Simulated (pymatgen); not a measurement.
# Two forms of CaTi₂PbO₆ told apart by their powder lines

CaTi₂PbO₆ is shown here in two structures: tetragonal P4mm with a = 3.901 Å and c = 8.179 Å, and orthorhombic Amm2 with a = 3.818 Å, b = 7.665 Å and c = 8.844 Å; both cells were computed by DFT. Both X-ray powder patterns were calculated from the crystal structure from 2° to 16° for Ag Kα radiation (0.5609 Å) (kinematic theory, neutral, spherical atoms, B factors of 0.6 to 0.9 Å²). Lines under 2 % of the strongest are left out.

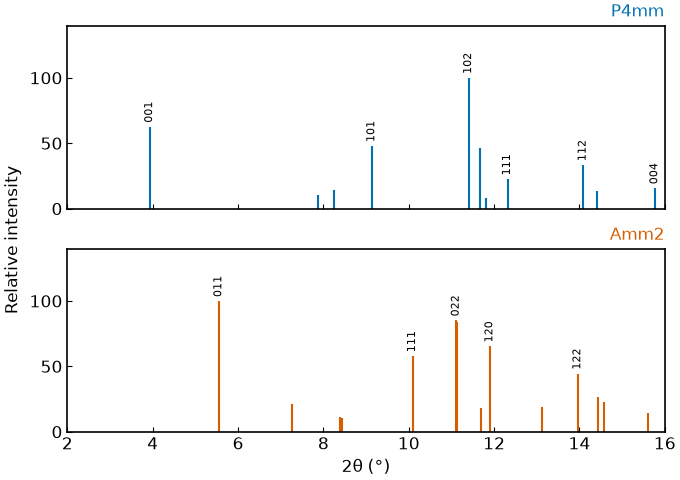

A line at 3.93° (63 %) points to P4mm: Amm2 has none within 0.6° of it. A line at 5.55° (100 %) points to Amm2: P4mm has none within 0.6° of it. The P4mm form takes 12.4 Å³ an atom, the Amm2 form 12.9 Å³. The simulation doesn't tell which of the two is stable.

Wall times of the underlying runs (pymatgen, X-ray powder pattern, CaTi2PbO6): 2 runs, 1.4 to 1.5 s each, on 1 thread of Arm Neoverse V1, shared host.
